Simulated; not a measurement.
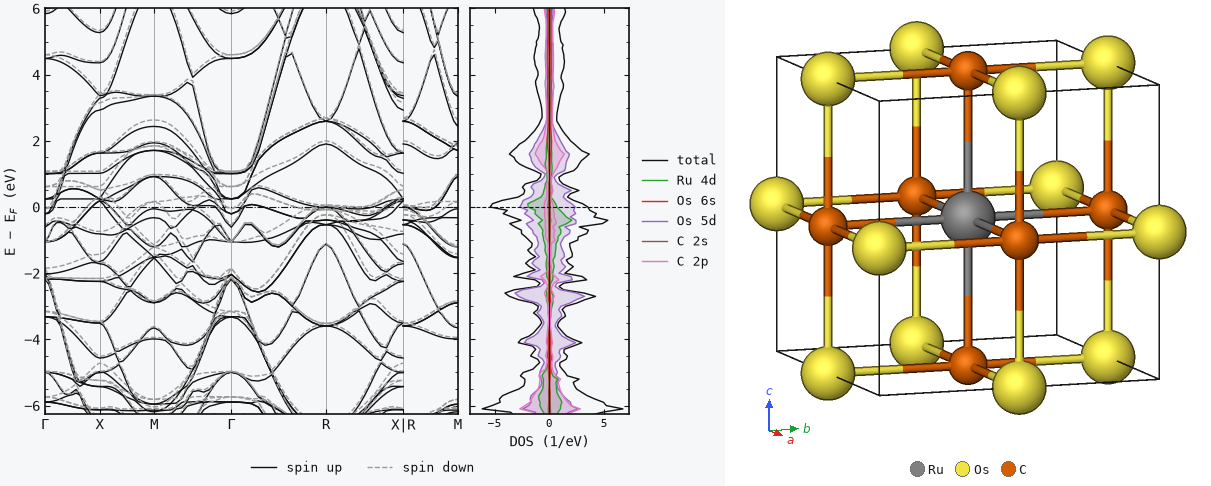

Write a caption that states what the plot shows.

Band structure and density of states of Os$_{3}$RuC$_{3}$, space group Pm-3m (No. 221), 7 atoms in the cell, beside the structure. Computed with an electronic-structure code: DFT PBE, scalar-relativistic, plane waves, PAW, spin-polarised, 10×10×10 k mesh. Energies are counted from the Fermi level. The partial curves are projected on Löwdin-orthogonalised atomic shells. Spin-down states are drawn negative.

A metal: bands cross the Fermi level along this path. Bands cross the Fermi level on every line of the path. At M the nearest levels lie 0.05 eV below and 0.15 eV above the Fermi level. The density of states at the Fermi level is about 7.9 per eV and cell (mean within 0.25 eV), or 1.1 per atom.

The structure is an invented one, so it need not be a known or stable phase. Spin-orbit coupling is left out, which matters for Os.

The run behind this (7 atoms in its input, 3 SCF iterations) took 1.8 min of wall time on one thread of Arm Neoverse V2, with a peak memory of 0.59 GiB. The host was shared, so the time is rough. The program was a development build.
